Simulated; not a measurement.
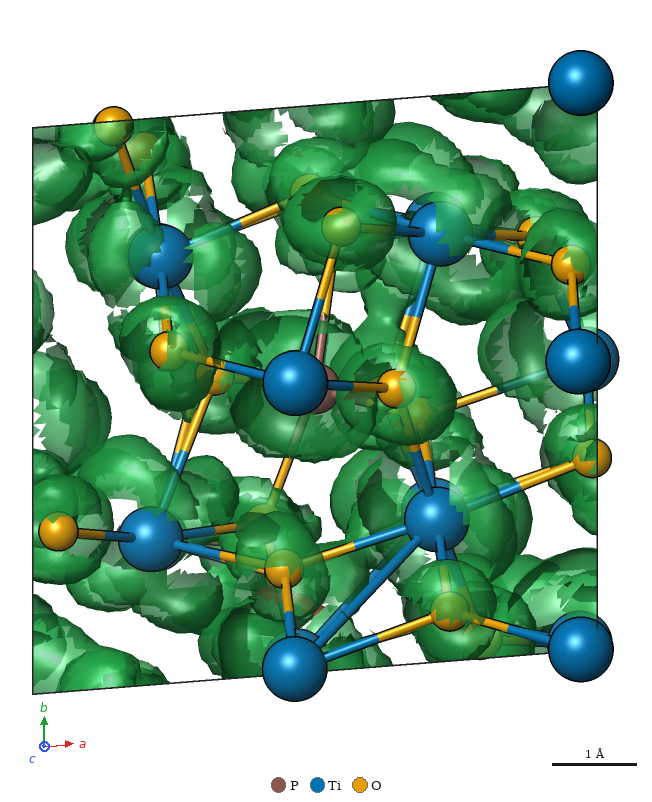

P on a titanium site in TiO2 (48-site supercell, charge +1 at the neutral defect's positions). Change of density from the neutral defect, for each electron removed, positive where density is lost: green surfaces at +0.003 and red ones at −0.003 1/Å³, in the supercell (defect at the centre) seen along the c axis (the regions close to the nuclei are left out). Cores are masked to 0.8 Å (P), 1.0 Å (Ti) and 0.6 Å (O).

Host space group P4_2/mnm; k mesh 2×2×1, Gaussian smearing of 0.05 eV; spin-polarised; the charge is compensated by a uniform background, with no correction for the cell's size. Periodic copies of the defect are only 7.1 Å apart, so its states may overlap. The defect started at one place with small seeded moments; other sites and spin states weren't tried.

Method: DFT PBE, scalar-relativistic, plane waves, PAW.

In a PAW calculation such maps are meaningful between the atoms, not at the nuclei.

**Does the defect hold the charge?**

The map is the change of the whole density, so it holds the host's screening as well as the carrier: under 10 % of it stands above the even share that like atoms far from the site hold, and about 10 % lies on the six atoms within 1.8 Å of the site, out of 48.
Shares are sums over atomic cells sized by the Bader volumes.
Neither charge state keeps a moment in this calculation; in the one with an odd electron count both spins share partly filled bands, which isn't shown to be the ground state.
The neutral cell has no gap at its Fermi level: its highest electrons sit in a partly filled band, so moments needn't be whole; PBE's narrow gaps, its spreading of carriers and the small cell can add to this.

Time and hardware: 4 timed runs behind this (inputs of 48 atoms) needed 5.4 s to 3.9 min of wall time each, on 4 threads of Intel Xeon Platinum 8259CL (Skylake/Cascade Lake). Launch command: `dft run input.yaml --threads 4 --pin off --max-ram 10240MiB --backend cpu --events-out ev --progress --plain --runs-dir out`. The machines were shared, and the program was a development build.
